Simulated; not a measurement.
# Sb: LDA, GGA and meta-GGA on one cell

Aim: hold the geometry of Sb and change the functional (LDA, PBEsol, r²SCAN), with LAPW and PAW, to see how pressure and electronic structure move. Some runs scale the volume too.

Computed with an electronic-structure code (DFT, scalar-relativistic, functionals as named in each step, unless a step's input says otherwise).

## 1. The system as given

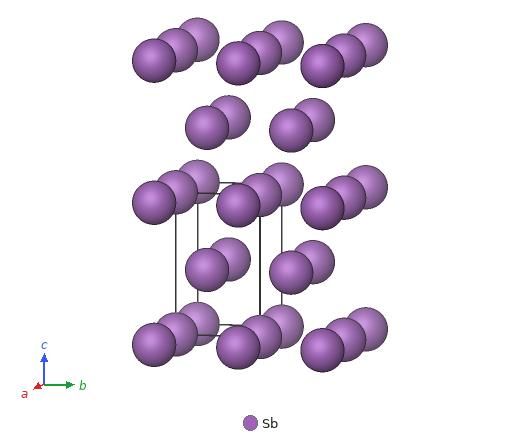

The starting structure, seen slightly off an axis (antimony purple). 2×2×2 cells are drawn. Atoms on the faces are drawn again on the opposite ones. The cell drawn here is the conventional one.

Coordinates:

```cif
data_structure
_symmetry_space_group_name_H-M 'P 1'
_symmetry_Int_Tables_number 1
_cell_length_a 3.2681
_cell_length_b 3.2681
_cell_length_c 3.2681
_cell_angle_alpha 125.160
_cell_angle_beta 125.160
_cell_angle_gamma 81.274
_cell_volume 22.47
loop_
_atom_site_label
_atom_site_type_symbol
_atom_site_fract_x
_atom_site_fract_y
_atom_site_fract_z
_atom_site_occupancy
Sb1 Sb 0.00000 0.00000 0.00000 1
```

## 2. LDA, LAPW

Contents of input.yaml:

```yaml
crystal:
  lattice:
    - [-1.505, 1.505, 2.48]
    - [1.505, -1.505, 2.48]
    - [1.505, 1.505, -2.48]
  atoms:
    - { symbol: Sb, position: [0.0, 0.0, 0.0] }
kpoints:
  mp_grid: { grid: [13, 13, 15] }
  band_path:
    path:
      - [0.0, 0.0, 0.0]
      - [0.0, 0.0, 0.5]
      - [0.25, 0.25, 0.25]
      - [0.0, 0.5, 0.0]
      - [0.0, 0.0, 0.0]
      - [0.5, 0.5, -0.5]
      - [0.3420681988, 0.6579318012, -0.3420681988]
      - [-0.3420681988, 0.3420681988, 0.3420681988]
      - [0.0, 0.0, 0.0]
    npoints: 5
scf:
  occupations: { method: fermi_dirac, width: 0.03 }
hamiltonian:
  xc: lda
  pseudopotentials: { kind: all_electron, lapw: { basis_error: 0.00025 } }
output:
  forces: true
  stress: true
  eigenvalues: true
```

Standard output, cut to the lines that bear on the results:

```text
Warning: crystal.symmetry: narrowed to the stabiliser of the k-point mesh — unitary ops 16 → 4; excluded 12 operations that carry a point of the 13×13×15 mesh (shift [0, 0, 0]) off the mesh (the run samples exactly the mesh kpoints.mp_grid names, as under crystal.symmetry.detect: false, [...]
LAPW: plane waves up to 8.028 Å⁻¹, error target 2.5e-4 eV per atom; small_component_spin mean_spin; Sb in spheres of 1.505 Å, 23 of its electrons in bands, Dirac shells []
[...]
Pseudopotentials: kind: all_electron
Pseudopotential: Sb, LAPW, valence charge 23, Koelling and Harmon's equation, gaussian nucleus
Functional definition: SPW92
[...]
Crystal: 1 atoms, lattice volume = 22.469 Å³
Basis set: ecut = 245.54206549209226 eV, 195 PW (Γ), FFT grids on a1+a3, a2+a3, a3, exchange–correlation at level 2
Bands: 16, of which v1, the nominal top of the filled ones, is band 12 counted from 1 (11 counted from 0)
Symmetry: 4 space group operations
k-points: 686 of 2535
[...]
SCF iter   1: F=—  HF=-176219.303736 eV  |F-HF|=—  |Δ(HF+E_count)|=         —  Δρ=7.02e-3  dr2=7.43e-3  ethr=3.23e-5  ⟨swp⟩=3.5  Hψ=79169  notcnv=0
[...]
SCF iter   7: F=-176219.292736 eV  HF=-176219.292736 eV  |F-HF|=2.27e-9  |Δ(HF+E_count)|=   2.91e-9  Δρ=6.00e-6  dr2=1.00e-8  ethr=9.71e-10  ⟨swp⟩=2.0  Hψ=30604  notcnv=0
[...]
NSCF: frozen V_eff on 41 k-points
SCF converged after 7 iterations
Free energy (F): -176219.292736 eV
[...]
E sigma→0 (E₀):  -176219.291734 eV
Entropy (-TS):   -0.002004 eV (-2.004 meV/atom)
Fermi energy:    18.076155 eV
[...]
--- Forces (eV/Å), atoms counted from 1 ---
  atom   1  Sb    -0.00000000    -0.00000000     0.00000000
[...]
--- Stress (GPa, compression-positive) ---
       14.123315       0.153563      -0.060175
        0.153563      14.123315      -0.060175
       -0.060175      -0.060175      12.253976
  P = ⅓ Tr σ = 13.5002 GPa (135.002 kbar)
--- Band table (eV; the first three rows and the last of 686) ---
  k-point 0: bands = ["-125.9739", "-79.1123", "-79.0998", "-79.0979", "-11.3259", "-11.2255", "-11.2017", "-11.2001", "-11.1147", "3.5292", "24.4245", "24.7173", "24.7204", "28.5427", "29.1024", "30.1258"]
[...]
```

Wall time 52 s (1 thread, shared host).

This run gives: pressure 13.50 GPa; no gap.

## 3. LDA, PAW

input.yaml: that of step 2 with these lines changed.

```diff
@@ -25,3 +25,3 @@
   xc: lda
-  pseudopotentials: { kind: all_electron, lapw: { basis_error: 0.00025 } }
+  pseudopotentials: { kind: paw }
 output:
@@ -30 +30,2 @@
   eigenvalues: true
+  efg: { contact_densities: true }
```

Standard output, cut to the lines that bear on the results:

```text
Warning: crystal.symmetry: narrowed to the stabiliser of the k-point mesh — unitary ops 16 → 4; excluded 12 operations that carry a point of the 13×13×15 mesh (shift [0, 0, 0]) off the mesh (the run samples exactly the mesh kpoints.mp_grid names, as under crystal.symmetry.detect: false, [...]
Sb: output.efg is read without spin–orbit coupling, which moves field gradients at and beside such atoms by some per cent and up to a factor of two; PAW files take it under magnetization.noncollinear and magnetization.spin_orbit
[...]
Pseudopotentials: kind: paw
Pseudopotential: Sb, paw, valence charge 15, recommended cutoff 420 eV (normal)
[... 1 set-up line as earlier in the session ...]
[...]
Crystal: 1 atoms, lattice volume = 22.469 Å³
Basis set: ecut = 420 eV, 413 PW (Γ)
Bands: 12, of which v1, the nominal top of the filled ones, is band 8 counted from 1 (7 counted from 0)
[... 1 set-up line as earlier in the session ...]
k-points: 686 of 2535
[...]
SCF iter   7: F=-6335.423927 eV  HF=-6335.423927 eV  |F-HF|=7.12e-9  |Δ(HF+E_count)|=   7.59e-8  Δρ=5.24e-6  dr2=8.02e-9  ethr=6.67e-10  ⟨swp⟩=4.2  Hψ=24195  notcnv=0
[...]
NSCF: frozen V_eff on 41 k-points
SCF converged after 7 iterations
Free energy (F): -6335.423927 eV
[...]
E sigma→0 (E₀):  -6335.422925 eV
Entropy (-TS):   -0.002004 eV (-2.004 meV/atom)
Fermi energy:    14.529240 eV
[...]
--- Forces (eV/Å), atoms counted from 1 ---
  atom   1  Sb    -0.00000000     0.00000000     0.00000000
[...]
--- Stress (GPa, compression-positive) ---
       14.079971       0.152891      -0.058572
        0.152891      14.079971      -0.058572
       -0.058572      -0.058572      12.224047
  P = ⅓ Tr σ = 13.4613 GPa (134.613 kbar)
--- PAW observables at the nuclei: V_zz in 10²¹ V/m², potentials from the cell's mean, atoms counted from 1 ---
  atom   1  Sb V_zz =    +4.363121   η = 0.1978   by run symmetry: allowed
            electrostatic potential = -8415.210165 V   contact ρ = 1344801.018976 e/Å³
--- Band table (eV; the first three rows and the last of 686) ---
  k-point 0: bands = ["-14.8867", "-14.7886", "-14.7646", "-14.7627", "-14.6763", "-0.0195", "20.8811", "21.1757", "21.1789", "25.0063", "25.5289", "26.5553"]
[...]
```

It took 13 s on 1 thread, shared host.

Read from it: pressure 13.46 GPa; no gap; Vzz Sb 4.4 (10²¹ V/m²).

## 4. LDA, LAPW, volume × 1.04

Contents of input.yaml:

```yaml
crystal:
  lattice:
    - [-1.5248049028, 1.5248049028, 2.5126353215]
    - [1.5248049028, -1.5248049028, 2.5126353215]
    - [1.5248049028, 1.5248049028, -2.5126353215]
  atoms:
    - { symbol: Sb, position: [0.0, 0.0, 0.0] }
kpoints:
  mp_grid: { grid: [13, 13, 15] }
scf:
  occupations: { method: fermi_dirac, width: 0.03 }
hamiltonian:
  xc: lda
  pseudopotentials: { kind: all_electron, lapw: { basis_error: 0.00025 } }
output:
  forces: true
  stress: true
  eigenvalues: true
```

Standard output, cut to the lines that bear on the results:

```text
Warning: crystal.symmetry: narrowed to the stabiliser of the k-point mesh — unitary ops 16 → 4; excluded 12 operations that carry a point of the 13×13×15 mesh (shift [0, 0, 0]) off the mesh (the run samples exactly the mesh kpoints.mp_grid names, as under crystal.symmetry.detect: false, [...]
LAPW: plane waves up to 7.894 Å⁻¹, error target 2.5e-4 eV per atom; small_component_spin mean_spin; Sb in spheres of 1.525 Å, 23 of its electrons in bands, Dirac shells []
[...]
[... 3 set-up lines as earlier in the session ...]
[...]
Crystal: 1 atoms, lattice volume = 23.368 Å³
Basis set: ecut = 237.4298502300278 eV, 195 PW (Γ), FFT grids on a1+a3, a2+a3, a3, exchange–correlation at level 2
Bands: 16, of which v1, the nominal top of the filled ones, is band 12 counted from 1 (11 counted from 0)
[... 1 set-up line as earlier in the session ...]
k-points: 686 of 2535
[...]
SCF iter   1: F=—  HF=-176219.366183 eV  |F-HF|=—  |Δ(HF+E_count)|=         —  Δρ=6.83e-3  dr2=7.53e-3  ethr=3.27e-5  ⟨swp⟩=3.5  Hψ=78997  notcnv=0
[...]
SCF iter   7: F=-176219.355156 eV  HF=-176219.355156 eV  |F-HF|=1.31e-9  |Δ(HF+E_count)|=  9.60e-10  Δρ=6.82e-6  dr2=1.45e-8  ethr=1.16e-9  ⟨swp⟩=2.0  Hψ=30613  notcnv=0
[...]
SCF converged after 7 iterations
Free energy (F): -176219.355156 eV
[...]
E sigma→0 (E₀):  -176219.354164 eV
Entropy (-TS):   -0.001983 eV (-1.983 meV/atom)
Fermi energy:    17.193841 eV
[...]
--- Forces (eV/Å), atoms counted from 1 ---
  atom   1  Sb     0.00000000     0.00000000     0.00000000
[...]
--- Stress (GPa, compression-positive) ---
        9.292832       0.187717       0.010945
        0.187717       9.292832       0.010945
        0.010945       0.010945       8.137146
  P = ⅓ Tr σ = 8.9076 GPa (89.076 kbar)
--- Band table (eV; the first three rows and the last of 686) ---
  k-point 0: bands = ["-126.8200", "-79.9586", "-79.9436", "-79.9420", "-12.1411", "-12.0575", "-12.0348", "-12.0334", "-11.9560", "3.0258", "23.2038", "23.5380", "23.5407", "27.6998", "28.0182", "29.0549"]
[...]
```

Run time: 49 s. Hardware: 1 thread, shared host.

Read from it: pressure 8.91 GPa; no gap.

## 5. LDA, PAW, volume × 1.04

input.yaml: that of step 4 with these lines changed.

```diff
@@ -13,3 +13,3 @@
   xc: lda
-  pseudopotentials: { kind: all_electron, lapw: { basis_error: 0.00025 } }
+  pseudopotentials: { kind: paw }
 output:
@@ -18 +18,2 @@
   eigenvalues: true
+  efg: { contact_densities: true }
```

Standard output, cut to the lines that bear on the results:

```text
Warning: crystal.symmetry: narrowed to the stabiliser of the k-point mesh — unitary ops 16 → 4; excluded 12 operations that carry a point of the 13×13×15 mesh (shift [0, 0, 0]) off the mesh (the run samples exactly the mesh kpoints.mp_grid names, as under crystal.symmetry.detect: false, [...]
Sb: output.efg is read without spin–orbit coupling, which moves field gradients at and beside such atoms by some per cent and up to a factor of two; PAW files take it under magnetization.noncollinear and magnetization.spin_orbit
[...]
[... 3 set-up lines as earlier in the session ...]
[...]
Crystal: 1 atoms, lattice volume = 23.368 Å³
Basis set: ecut = 420 eV, 461 PW (Γ)
Bands: 12, of which v1, the nominal top of the filled ones, is band 8 counted from 1 (7 counted from 0)
[... 1 set-up line as earlier in the session ...]
k-points: 686 of 2535
[...]
SCF iter   1: F=—  HF=-6335.489085 eV  |F-HF|=—  |Δ(HF+E_count)|=         —  Δρ=7.68e-3  dr2=5.53e-3  ethr=1.77e-3  ⟨swp⟩=6.0  Hψ=49745  notcnv=0
[...]
SCF iter   7: F=-6335.486147 eV  HF=-6335.486147 eV  |F-HF|=2.27e-8  |Δ(HF+E_count)|=   2.31e-7  Δρ=8.74e-6  dr2=2.51e-8  ethr=6.67e-10  ⟨swp⟩=4.2  Hψ=34008  notcnv=0
[...]
SCF converged after 7 iterations
Free energy (F): -6335.486147 eV
[...]
E sigma→0 (E₀):  -6335.485157 eV
Entropy (-TS):   -0.001980 eV (-1.980 meV/atom)
Fermi energy:    13.783574 eV
[...]
--- Forces (eV/Å), atoms counted from 1 ---
  atom   1  Sb    -0.00000000     0.00000000    -0.00000000
[...]
--- Stress (GPa, compression-positive) ---
        9.250876       0.188730       0.012173
        0.188730       9.250876       0.012173
        0.012173       0.012173       8.111960
  P = ⅓ Tr σ = 8.8712 GPa (88.712 kbar)
--- PAW observables at the nuclei: V_zz in 10²¹ V/m², potentials from the cell's mean, atoms counted from 1 ---
  atom   1  Sb V_zz =    +4.790510   η = 0.1333   by run symmetry: allowed
            electrostatic potential = -8414.330934 V   contact ρ = 1344802.507407 e/Å³
--- Band table (eV; the first three rows and the last of 686) ---
  k-point 0: bands = ["-15.5671", "-15.4857", "-15.4628", "-15.4612", "-15.3828", "-0.3859", "19.7967", "20.1323", "20.1351", "24.2994", "24.5835", "25.6228"]
[...]
```

Run time: 10 s. Hardware: 1 thread, shared host.

Read from it: pressure 8.87 GPa; no gap; Vzz Sb 4.8 (10²¹ V/m²).

## 6. PBEsol, LAPW

Contents of input.yaml:

```yaml
crystal:
  lattice:
    - [-1.505, 1.505, 2.48]
    - [1.505, -1.505, 2.48]
    - [1.505, 1.505, -2.48]
  atoms:
    - { symbol: Sb, position: [0.0, 0.0, 0.0] }
kpoints:
  mp_grid: { grid: [13, 13, 15] }
  band_path:
    path:
      - [0.0, 0.0, 0.0]
      - [0.0, 0.0, 0.5]
      - [0.25, 0.25, 0.25]
      - [0.0, 0.5, 0.0]
      - [0.0, 0.0, 0.0]
      - [0.5, 0.5, -0.5]
      - [0.3420681988, 0.6579318012, -0.3420681988]
      - [-0.3420681988, 0.3420681988, 0.3420681988]
      - [0.0, 0.0, 0.0]
    npoints: 5
scf:
  occupations: { method: fermi_dirac, width: 0.03 }
hamiltonian:
  xc: pbesol
  pseudopotentials: { kind: all_electron, lapw: { basis_error: 0.00025 } }
output:
  forces: true
  stress: true
  eigenvalues: true
```

Standard output, cut to the lines that bear on the results:

```text
Warning: crystal.symmetry: narrowed to the stabiliser of the k-point mesh — unitary ops 16 → 4; excluded 12 operations that carry a point of the 13×13×15 mesh (shift [0, 0, 0]) off the mesh (the run samples exactly the mesh kpoints.mp_grid names, as under crystal.symmetry.detect: false, [...]
LAPW: plane waves up to 8.023 Å⁻¹, error target 2.5e-4 eV per atom; small_component_spin mean_spin; Sb in spheres of 1.505 Å, 23 of its electrons in bands, Dirac shells []
[...]
[... 2 set-up lines as earlier in the session ...]
Functional definition: PBEsol
[...]
Crystal: 1 atoms, lattice volume = 22.469 Å³
Basis set: ecut = 245.22029281535467 eV, 195 PW (Γ), FFT grids on a1+a3, a2+a3, a3, exchange–correlation at level 2
Bands: 16, of which v1, the nominal top of the filled ones, is band 12 counted from 1 (11 counted from 0)
[... 1 set-up line as earlier in the session ...]
k-points: 686 of 2535
[...]
SCF iter   1: F=—  HF=-176291.413954 eV  |F-HF|=—  |Δ(HF+E_count)|=         —  Δρ=7.26e-3  dr2=7.63e-3  ethr=3.31e-5  ⟨swp⟩=3.5  Hψ=79075  notcnv=0
[...]
SCF iter   7: F=-176291.403124 eV  HF=-176291.403124 eV  |F-HF|=6.11e-10  |Δ(HF+E_count)|=   1.35e-8  Δρ=9.12e-6  dr2=2.56e-8  ethr=1.84e-9  ⟨swp⟩=2.0  Hψ=30601  notcnv=0
[...]
NSCF: frozen V_eff on 41 k-points
SCF converged after 7 iterations
Free energy (F): -176291.403124 eV
[...]
E sigma→0 (E₀):  -176291.402142 eV
Entropy (-TS):   -0.001964 eV (-1.964 meV/atom)
Fermi energy:    18.257612 eV
[...]
--- Forces (eV/Å), atoms counted from 1 ---
  atom   1  Sb    -0.00000000    -0.00000000     0.00000000
[...]
--- Stress (GPa, compression-positive) ---
       15.975921       0.153734      -0.097915
        0.153734      15.975921      -0.097915
       -0.097915      -0.097915      13.587323
  P = ⅓ Tr σ = 15.1797 GPa (151.797 kbar)
--- Band table (eV; the first three rows and the last of 686) ---
  k-point 0: bands = ["-126.0900", "-79.1288", "-79.1162", "-79.1144", "-11.2036", "-11.1045", "-11.0808", "-11.0792", "-10.9947", "3.7199", "24.7230", "24.9870", "24.9898", "28.6041", "29.1925", "30.2161"]
[...]
```

Run time: 54 s. Hardware: 1 thread, shared host.

Result: pressure 15.18 GPa; no gap.

## 7. PBEsol, PAW

input.yaml: that of step 6 with these lines changed.

```diff
@@ -25,3 +25,3 @@
   xc: pbesol
-  pseudopotentials: { kind: all_electron, lapw: { basis_error: 0.00025 } }
+  pseudopotentials: { kind: paw }
 output:
@@ -30 +30,2 @@
   eigenvalues: true
+  efg: { contact_densities: true }
```

Standard output, cut to the lines that bear on the results:

```text
Warning: crystal.symmetry: narrowed to the stabiliser of the k-point mesh — unitary ops 16 → 4; excluded 12 operations that carry a point of the 13×13×15 mesh (shift [0, 0, 0]) off the mesh (the run samples exactly the mesh kpoints.mp_grid names, as under crystal.symmetry.detect: false, [...]
Sb: output.efg is read without spin–orbit coupling, which moves field gradients at and beside such atoms by some per cent and up to a factor of two; PAW files take it under magnetization.noncollinear and magnetization.spin_orbit
[...]
[... 3 set-up lines as earlier in the session ...]
[...]
Crystal: 1 atoms, lattice volume = 22.469 Å³
Basis set: ecut = 420 eV, 413 PW (Γ), exchange–correlation on 48×48×48 points (8 copies of the dense FFT grid, shifted against one another)
Bands: 12, of which v1, the nominal top of the filled ones, is band 8 counted from 1 (7 counted from 0)
[... 1 set-up line as earlier in the session ...]
k-points: 686 of 2535
[...]
SCF iter   7: F=-6407.675929 eV  HF=-6407.675929 eV  |F-HF|=5.69e-9  |Δ(HF+E_count)|=   6.42e-8  Δρ=4.53e-6  dr2=4.72e-9  ethr=6.67e-10  ⟨swp⟩=5.7  Hψ=35264  notcnv=0
[...]
NSCF: frozen V_eff on 41 k-points
SCF converged after 7 iterations
Free energy (F): -6407.675929 eV
[...]
E sigma→0 (E₀):  -6407.674947 eV
Entropy (-TS):   -0.001965 eV (-1.965 meV/atom)
Fermi energy:    14.712974 eV
[...]
--- Forces (eV/Å), atoms counted from 1 ---
  atom   1  Sb     0.00000000    -0.00000000     0.00000000
[...]
--- Stress (GPa, compression-positive) ---
       15.959341       0.152669      -0.095827
        0.152669      15.959341      -0.095827
       -0.095827      -0.095827      13.576031
  P = ⅓ Tr σ = 15.1649 GPa (151.649 kbar)
--- PAW observables at the nuclei: V_zz in 10²¹ V/m², potentials from the cell's mean, atoms counted from 1 ---
  atom   1  Sb V_zz =    +4.205349   η = 0.2035   by run symmetry: allowed
            electrostatic potential = -8415.283880 V   contact ρ = 1348211.672821 e/Å³
--- Band table (eV; the first three rows and the last of 686) ---
  k-point 0: bands = ["-14.7419", "-14.6447", "-14.6207", "-14.6188", "-14.5331", "0.1730", "21.1813", "21.4469", "21.4498", "25.0674", "25.6275", "26.6521"]
[...]
```

It took 13 s on 1 thread, shared host.

This run gives: pressure 15.16 GPa; no gap; Vzz Sb 4.2 (10²¹ V/m²).

## 8. r²SCAN, LAPW

input.yaml: that of step 7 with these lines changed.

```diff
@@ -24,4 +24,4 @@
 hamiltonian:
-  xc: pbesol
-  pseudopotentials: { kind: paw }
+  xc: r2scan
+  pseudopotentials: { kind: all_electron, lapw: { basis_error: 0.00025 } }
 output:
@@ -30,2 +30 @@
   eigenvalues: true
-  efg: { contact_densities: true }
```

Standard output, cut to the lines that bear on the results:

```text
Warning: crystal.symmetry: narrowed to the stabiliser of the k-point mesh — unitary ops 16 → 4; excluded 12 operations that carry a point of the 13×13×15 mesh (shift [0, 0, 0]) off the mesh (the run samples exactly the mesh kpoints.mp_grid names, as under crystal.symmetry.detect: false, [...]
LAPW: plane waves up to 8.019 Å⁻¹, error target 2.5e-4 eV per atom; small_component_spin mean_spin; Sb in spheres of 1.505 Å, 23 of its electrons in bands, Dirac shells []
[...]
[... 2 set-up lines as earlier in the session ...]
Functional definition: r2SCAN
[...]
Crystal: 1 atoms, lattice volume = 22.469 Å³
Basis set: ecut = 245.02643310337766 eV, 195 PW (Γ), FFT grids on a1+a3, a2+a3, a3, exchange–correlation at level 3
Bands: 16, of which v1, the nominal top of the filled ones, is band 12 counted from 1 (11 counted from 0)
[... 1 set-up line as earlier in the session ...]
k-points: 686 of 2535
[...]
the basis was enlarged: its passes take 1.3 MiB over the memory plan, 1 of 1 planned eigensolver slots
[...]
SCF iter   2: F=-176391.756295 eV  HF=-176391.756294 eV  |F-HF|=1.17e-7  |Δ(HF+E_count)|=   2.91e-7  Δρ=1.14e-5  dr2=3.25e-8  dr2_τ=3.96e-8  ethr=2.60e-10  ⟨swp⟩=3.0  Hψ=32374  notcnv=0
[...]
the run goes on from the SCF that solved its state again
NSCF: frozen V_eff on 41 k-points
SCF converged after 9 iterations
Free energy (F): -176391.756295 eV
[...]
E sigma→0 (E₀):  -176391.755397 eV
Entropy (-TS):   -0.001794 eV (-1.794 meV/atom)
Fermi energy:    18.403810 eV
[...]
--- Forces (eV/Å), atoms counted from 1 ---
  atom   1  Sb     0.00000000    -0.00000000     0.00000000
[...]
--- Stress (GPa, compression-positive) ---
       19.048650       0.236552      -0.164916
        0.236552      19.048650      -0.164916
       -0.164916      -0.164916      17.896957
  P = ⅓ Tr σ = 18.6648 GPa (186.648 kbar)
--- Band table (eV; the first three rows and the last of 686) ---
  k-point 0: bands = ["-130.1178", "-82.0071", "-81.9914", "-81.9891", "-12.0970", "-11.9951", "-11.9678", "-11.9658", "-11.8735", "3.1322", "25.2496", "25.5263", "25.5272", "29.3852", "29.6891", "30.9070"]
[...]
```

Run time: 96 s. Hardware: 1 thread, shared host.

This run gives: pressure 18.66 GPa; no gap.

[end of part 1 of 2]
